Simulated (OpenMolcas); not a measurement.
## CH: single-point calculation

CH, multiplicity 2, computed with S12g/ANO-L-VDZP, UKS, in an applied electric field (OpenMolcas 26.06).

The geometry comes from this level: GFN2-xTB.

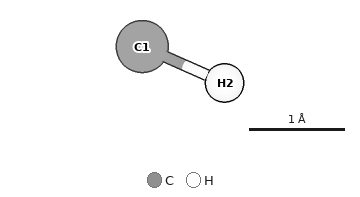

*The structure as given in the input (ball-and-stick view, seen at an oblique angle; atoms are numbered from 1 in the order of the input).*

Bond lengths as drawn: C–H 1.11 Å.

### Input file
```
>>> EXPORT MOLCAS_PRINT=2
&GATEWAY
BasisSet
C.ANO-L-VDZP....
C1 0.000000 0.000000 0.000000 angstrom
End of Basis
BasisSet
H.ANO-L-VDZP....
H2 0.000000 0.000000 1.114340 angstrom
End of Basis
&SEWARD
High
&FFPT
Dipole
Y -0.02
&SCF
UHF
Spin=2
KSDFT=S12G
PrOrbitals=1 1
```

Hardware: 1 thread of Arm Neoverse V2, 24 GiB of memory available, shared host.

Command:
```bash
export MOLCAS_MEM=1860
pymolcas test.inp > test.log
```

### Log
```
--- Start Module: gateway ---

                                              &GATEWAY

                       available to each process: 1.9 GB of memory, 1 thread

++    Symmetry information:
      ---------------------

                    Character Table for C1

                             E
                    a        1  x, y, xy, Rz, z, xz, Ry, yz, Rx, I
--

++    Basis set information:
      ----------------------

      Basis set label: C.ANO-L...3S2P1D.

      Electronic valence basis set:
      ------------------
      Associated Effective Charge   6.000000 au
      Associated Actual Charge      6.000000 au
      Nuclear Model: Point charge

      Shell  nPrim  nBasis  Cartesian Spherical Contaminant
         s      14       3        X
         p       9       2        X
         d       4       1                 X

      Basis set label: H.ANO-L...2S1P.

      Electronic valence basis set:
      ------------------
      Associated Effective Charge   1.000000 au
      Associated Actual Charge      1.000000 au
      Nuclear Model: Point charge

      Shell  nPrim  nBasis  Cartesian Spherical Contaminant
         s       8       2        X
         p       4       1        X
--

++    Molecular structure info:
      -------------------------

                    ************************************************
                    **** Cartesian Coordinates / bohr, angstrom ****
                    ************************************************

     Center  Label                x              y              z                     x              y              z
        1      C1               0.000000       0.000000       0.000000              0.000000       0.000000       0.000000
        2      H2               0.000000       0.000000       2.105797              0.000000       0.000000       1.114340
--

            Nuclear Potential Energy              2.84927694 au

--- Stop Module: gateway /rc=_RC_ALL_IS_WELL_ ---

--- Start Module: seward ---

                                              &SEWARD

                       available to each process: 1.9 GB of memory, 1 thread

               SEWARD will generate:
                  Multipole Moment integrals up to order  2
                  Kinetic Energy integrals
                  Nuclear Attraction integrals (point charge)
                  One-Electron Hamiltonian integrals
                  Velocity integrals
                  Orbital angular momentum around (  0.0000   0.0000   0.1632 )
                  Velocity quadrupole around (  0.0000   0.0000   0.1632 )
                  Cholesky decomposed two-electron repulsion integrals
                   - CD Threshold:   1.00E-08

                   Integrals are discarded if absolute value <: 1.00E-40
                   Integral cutoff threshold is set to       <: 1.00E-40

            Nuclear Potential Energy              2.84927694 au

      Basis set specifications :
      Symmetry species         a
      Basis functions           19

--- Stop Module: seward /rc=_RC_ALL_IS_WELL_ ---

--- Start Module: ffpt ---

                                               &FFPT

                       available to each process: 1.9 GB of memory, 1 thread

      Header of the ONEINT file:
      --------------------------

      Cartesian coordinates in angstrom:
      -----------------------------------------------------
      No.  Label        X            Y            Z
      -----------------------------------------------------
       1   C1         0.00000000   0.00000000   0.00000000
       2   H2         0.00000000   0.00000000   1.11434000
      -----------------------------------------------------
      Nuclear repulsion energy =    2.84927694

      The following tasks will be executed:
      -------------------------------------

      FFPT    DIPO    COMP    COMP0   Y= -0.020000

--- Stop Module: ffpt /rc=_RC_ALL_IS_WELL_ ---

--- Start Module: scf ---

                                                &SCF

                       available to each process: 1.9 GB of memory, 1 thread

++    Input section:
      --------------

      Header of the integral files:

      Cartesian coordinates in angstrom:
      -----------------------------------------------------
      No.  Label        X            Y            Z
      -----------------------------------------------------
       1   C1         0.00000000   0.00000000   0.00000000
       2   H2         0.00000000   0.00000000   1.11434000
      -----------------------------------------------------
      Nuclear repulsion energy =    2.84927694
--

++    Orbital specifications:
      -----------------------

      Symmetry species               1
                                     a
      Frozen orbitals                0
      Occupied orbitals alpha        4
      Occupied orbitals beta         3
      Secondary orbitals alpha      15
      Secondary orbitals beta       16
      Deleted orbitals               0
      Total number of orbitals      19
      Number of basis functions     19
--

      Molecular charge                           0.000

      Numerical integration parameters
      --------------------------------
      Radial quadrature type:                         MHL
      Size of radial grid:                            75
      Lebedev angular grid:                           29
      Angular grid pruned with the crowding factor:  3.00E+00
                                 and fading factor:  6.00E+00
      Screening threshold for integral computation:   1.00E-11
      Radial quadrature accuracy:                     1.00E-25
      Maximum batch size:                             128
      AO values are stored on disk
      The same grid will be used for all iterations.

      DFT functional specifications
      -----------------------------
      Using Libxc version: 6.2.2
      Please cite the following reference:
      S. Lehtola, C. Steigemann, M. J.T. Oliveira, and M. A.L. Marques.,  SoftwareX 7, 1–5 (2018) doi:10.1016/j.softx.2017.11.002

      * Swart 2012 GGA exchange
        - M. Swart.,  Chem. Phys. Lett. 580, 166 - 171 (2013) doi:10.1016/j.cplett.2013.06.045
      * Perdew, Burke & Ernzerhof
        - J. P. Perdew, K. Burke, and M. Ernzerhof.,  Phys. Rev. Lett. 77, 3865 (1996) doi:10.1103/PhysRevLett.77.3865
        - J. P. Perdew, K. Burke, and M. Ernzerhof.,  Phys. Rev. Lett. 78, 1396 (1997) doi:10.1103/PhysRevLett.78.1396

++    Optimization specifications:
      ----------------------------

      SCF Algorithm: LK-Cholesky USCF
      LK screening threshold:                     4.50E-02
      Local-Exchange (LK) algorithm.
       - the density matrix is decomposed
      D(i)-D(i-1) density differences are used
      Number of density matrices in core                 5
      Maximum number of NDDO SCF iterations            400
      Maximum number of HF SCF iterations              400
      Threshold for SCF energy change             1.00E-09
      Threshold for density matrix                1.00E-04
      Threshold for Fock matrix                   1.50E-04
      Threshold for linear dependence             1.00E-09
      Threshold at which DIIS is turned on        1.50E-01
      Maximum depth in the DIIS procedure                5
      Maximum depth in the BFGS Hessian update          30
      Threshold at which QNR/C2DIIS is turned on  7.50E-02
      Threshold for Norm(delta) (QNR/C2DIIS)      1.00E-03
      All orbitals punched on: UHFORB
--

      Input vectors read from INPORB
      Orbital file label: *Guess orbitals

++ Convergence information
                               UHF S12G       iterations: Energy and convergence statistics

Iter     Tot. S12G       One-elec.       Two-elec.     Energy      Max Dij or  Max Fij      DNorm      TNorm      AccCon     Time
         Energy          Energy          Energy        Change      Delta Norm                                                in Sec.
   1   -38.402086671   -61.629231978    20.377868368   0.00E+00    3.39E-01*   9.69E-02*    3.64E+00   1.85E+01   None         0.
   2   -38.463673461   -62.625722978    21.312772578  -6.16E-02*   1.62E-01*   3.73E-02*    9.69E-01   1.89E+01   EDIIS        0.
   3   -38.471692699   -61.917025944    20.596056307  -8.02E-03*   6.12E-02*   2.25E-02*    5.77E-01   1.86E+01   EDIIS        0.
   4   -38.475617740   -62.424860383    21.099965705  -3.93E-03*   2.64E-02*   7.90E-03*    2.50E-01   1.88E+01   c2DIIS       0.
   5   -38.476941054   -62.222454884    20.896236893  -1.32E-03*   7.28E-02*   4.99E-03*    8.71E-02   1.88E+01   QNRc2DIIS    0.
   6   -38.476859676   -62.282600064    20.956463449   8.14E-05*   4.65E-02*   4.40E-03*    1.07E-01   1.88E+01   QNRc2DIIS    0.
   7   -38.477073636   -62.250974985    20.924624411  -2.14E-04*   6.10E-03*   8.58E-04*    6.74E-02   1.88E+01   QNRc2DIIS    0.
   8   -38.477077898   -62.246676691    20.920321856  -4.26E-06*   8.78E-04    1.21E-04     9.00E-03   1.88E+01   QNRc2DIIS    0.
   9   -38.477078036   -62.247570871    20.921215896  -1.39E-07*   1.74E-03*   5.57E-05     1.25E-03   1.88E+01   QNRc2DIIS    0.
  10   -38.477078108   -62.248854541    20.922499495  -7.23E-08*   2.45E-03*   6.96E-05     2.49E-03   1.88E+01   QNRc2DIIS    0.
  11   -38.477078298   -62.248887821    20.922532585  -1.90E-07*   4.39E-03*   6.79E-05     3.44E-03   1.88E+01   QNRc2DIIS    0.
  12   -38.477077742   -62.248774612    20.922419931   5.56E-07*   5.17E-02*   2.13E-04*    6.22E-03   1.88E+01   QNRc2DIIS    0.
  13   -38.477077010   -62.248022691    20.921668743   7.33E-07*   2.20E-02*   9.70E-05     7.26E-02   1.88E+01   QNRc2DIIS    0.
  14   -38.477076986   -62.248334023    20.921980099   2.33E-08*   6.03E-03*   8.17E-05     3.08E-02   1.88E+01   QNRc2DIIS    0.
  15   -38.477076928   -62.248276428    20.921922562   5.83E-08*   1.54E-02*   8.63E-05     8.40E-03   1.88E+01   QNRc2DIIS    0.
  16   -38.477076972   -62.248048075    20.921694165  -4.39E-08*   2.31E-02*   9.69E-05     2.16E-02   1.88E+01   QNRc2DIIS    0.
  17   -38.477076918   -62.248394371    20.922040515   5.39E-08*   8.72E-04    1.18E-04     3.23E-02   1.88E+01   QNRc2DIIS    0.
  18   -38.477076982   -62.248359639    20.922005719  -6.46E-08*   3.15E-01*   9.82E-05     1.23E-03   1.88E+01   QNRc2DIIS    0.
  19   -38.477084005   -62.250135169    20.923774226  -7.02E-06*   4.84E-01*   1.28E-03*    4.37E-01   1.88E+01   QNRc2DIIS    0.
  20   -38.477074330   -62.247207153    20.920855885   9.67E-06*   3.37E-01*   1.08E-03*    6.69E-01   1.88E+01   QNRc2DIIS    0.
  21   -38.477081080   -62.248525319    20.922167301  -6.75E-06*   2.17E-02*   3.61E-04*    4.66E-01   1.88E+01   QNRc2DIIS    0.
  22   -38.477080708   -62.248419328    20.922061682   3.71E-07*   5.79E-02*   2.33E-04*    3.01E-02   1.88E+01   QNRc2DIIS    0.
  23   -38.477083243   -62.248743229    20.922383049  -2.53E-06*   1.40E-01*   4.37E-04*    8.09E-02   1.88E+01   QNRc2DIIS    0.
  24   -38.477079420   -62.247805490    20.921449132   3.82E-06*   5.54E-02*   1.90E-04*    1.95E-01   1.88E+01   QNRc2DIIS    0.
  25   -38.477079822   -62.248090058    20.921733298  -4.02E-07*   2.13E-02*   1.44E-04     7.69E-02   1.88E+01   QNRc2DIIS    0.
  26   -38.477079957   -62.248144063    20.921787168  -1.35E-07*   1.15E-02*   1.35E-04     2.95E-02   1.88E+01   QNRc2DIIS    0.
  27   -38.477080038   -62.248090776    20.921733800  -8.09E-08*   4.57E-03*   4.28E-05     1.58E-02   1.88E+01   QNRc2DIIS    0.
  28   -38.477080039   -62.248122147    20.921765169  -1.64E-09*   9.09E-04    1.38E-05     6.33E-03   1.88E+01   QNRc2DIIS    0.
  29   -38.477080041   -62.248133275    20.921776296  -1.38E-09*   1.23E-03*   8.97E-06     1.25E-03   1.88E+01   QNRc2DIIS    0.
  30   -38.477080041   -62.248111514    20.921754535  -3.46E-10    2.84E-04    6.66E-06     1.71E-03   1.88E+01   QNRc2DIIS    0.

       Convergence after  30 Iterations
--

 *****************************************************************************************************************************
 *                                             SCF/KS-DFT Program, Final results                                             *
 *                                                       Final Results                                                       *
 *****************************************************************************************************************************

::    Total KS-DFT energy                             -38.4770800411
      One-electron energy                             -62.2481115141
      Two-electron energy                              20.9217545348
      Nuclear repulsion energy                          2.8492769382
      Kinetic energy (interpolated)                    38.2454620426
      Virial theorem                                    1.0060560910
      Total spin, S(S+1)                                0.7531159132
      Total spin, S                                     0.5015567449
      Max non-diagonal density matrix element           0.0002166464
      Max non-diagonal Fock matrix element              0.0000059587

      All orbitals with orbital energies smaller than  E(LUMO)+0.5 are printed

++    Molecular orbitals:
      -------------------

      Title: UKS-DFT orbitals (alpha)

      Molecular orbitals for symmetry species 1: a

          Orbital            1         2         3         4         5         6         7         8         9        10
          Energy          -10.0147   -0.6024   -0.2867   -0.2213   -0.2021    0.0027    0.1538    0.1737    0.1739    0.2742
          Occ. No.          1.0000    1.0000    1.0000    1.0000    0.0000    0.0000    0.0000    0.0000    0.0000    0.0000

--

++    Static properties:
      ------------------

      LoProp Charges per center

                   C1       H2
      Nuclear      6.0000   1.0000
      Electronic  -6.1394  -0.8606

      Total       -0.1394   0.1394
--

      All orbitals with orbital energies smaller than  E(LUMO)+0.5 are printed

++    Molecular orbitals:
      -------------------

      Title: UKS-DFT orbitals (beta)

      Molecular orbitals for symmetry species 1: a

          Orbital            1         2         3         4         5         6         7         8         9        10
          Energy          -10.0028   -0.5638   -0.2672   -0.1819   -0.1277    0.0172    0.1648    0.1869    0.2206    0.2914
          Occ. No.          1.0000    1.0000    1.0000    0.0000    0.0000    0.0000    0.0000    0.0000    0.0000    0.0000

--

++    Molecular charges:
      ------------------

      Mulliken charges per centre and basis function type
      ---------------------------------------------------

                            C1                      H2
                     alpha        beta       alpha        beta
      1s           0.9998      0.9998      0.4336      0.4584
      2s           0.9018      0.8819      0.0068      0.0057
      2px          0.0000      0.0000      0.0000      0.0000
      2pz          0.6317      0.6223      0.0189      0.0193
      2py          0.9782      0.0040      0.0163     -0.0000
      3s          -0.0035     -0.0042      0.0000      0.0000
      3px          0.0000      0.0000      0.0000      0.0000
      3pz         -0.0009     -0.0012      0.0000      0.0000
      3py          0.0004      0.0001      0.0000      0.0000
      3d2+         0.0002      0.0008      0.0000      0.0000
      3d1+         0.0000      0.0000      0.0000      0.0000
      3d0          0.0143      0.0129      0.0000      0.0000
      3d1-         0.0024      0.0001      0.0000      0.0000
      3d2-         0.0000      0.0000      0.0000      0.0000
      Total        3.5244      2.5166      0.4756      0.4834
      Total              6.0410                  0.9590

      Charge           -0.0410                  0.0410

      Total electronic charge=    7.000000

      Total            charge=   -0.000000
--

++    Static properties:
      ------------------

      LoProp Charges per center

                   C1       H2
      Nuclear      6.0000   1.0000
      Electronic  -6.1394  -0.8606

      Total       -0.1394   0.1394
--

++    Natural Bond Order analysis
      ---------------------------
      Based on LoProp computed density
      -------------------------------------------------------------------------------------
      Atom A       Atom B       Bond Order
        C1           H2             0.743
      -------------------------------------------------------------------------------------
      NBO located      1.485 electrons involved in    1 bonds.
      NBO located      1.001 non-bonded electrons on atom C1
      The remaining    1.372 electrons are to be considered as diffuse
--

++    Molecular orbitals:
      -------------------

      Title: Natural orbitals

      Molecular orbitals for symmetry species 1: a

          Orbital            1         2         3         4         5         6         7         8         9        10
          Energy          -10.0075   -0.3683   -0.4921   -0.1726    0.5142    0.4769   -0.1919    0.5457    0.1940    0.2942
          Occ. No.          2.0000    1.9999    1.9985    1.0000    0.0015    0.0001    0.0000    0.0000    0.0000    0.0000

          Orbital           11        12        13        14        15        16        17        18        19
          Energy            0.1804    0.3879    0.5475    0.5344    1.0071    0.6587    1.4045    1.6041    1.4800
          Occ. No.          0.0000    0.0000    0.0000    0.0000    0.0000    0.0000    0.0000    0.0000    0.0000

--

++    Molecular properties:
      ---------------------

      Charge (e):
                      =   -0.0000
      Dipole Moment (debye):
      Origin of the operator (angstrom)=    0.0000    0.0000    0.0863
                   X= -2.2836E-06               Y=  6.2525E-01               Z=  1.4626E+00           Total=  1.5907E+00
      Quadrupole Moment (debye*angstrom):
      Origin of the operator (angstrom)=    0.0000    0.0000    0.0863
                  XX= -5.8716E+00              XY=  1.8834E-05              XZ=  5.2030E-08              YY= -8.0684E+00
                  YZ= -1.1625E-01              ZZ= -7.5389E+00
      In traceless form (debye*angstrom)
                  XX=  1.9320E+00              XY=  2.8251E-05              XZ=  7.8045E-08              YY= -1.3631E+00
                  YZ= -1.7438E-01              ZZ= -5.6888E-01
--

--- Stop Module: scf /rc=_RC_ALL_IS_WELL_ ---
--- Module scf spent 2 seconds ---

.##################.
.# Happy landing! #.
.##################.

    Timing: Wall=3.49 User=2.94 System=0.47
```

### Results in brief

| quantity | value |
| --- | --- |
| outcome | converged |
| total energy | −38.477080 hartree |
| basis functions | 19 |
| ⟨S²⟩ | 0.753 |
| dipole moment | 1.59 debye |
| wall time | 3.9 s |
| peak memory | 0.16 GiB |
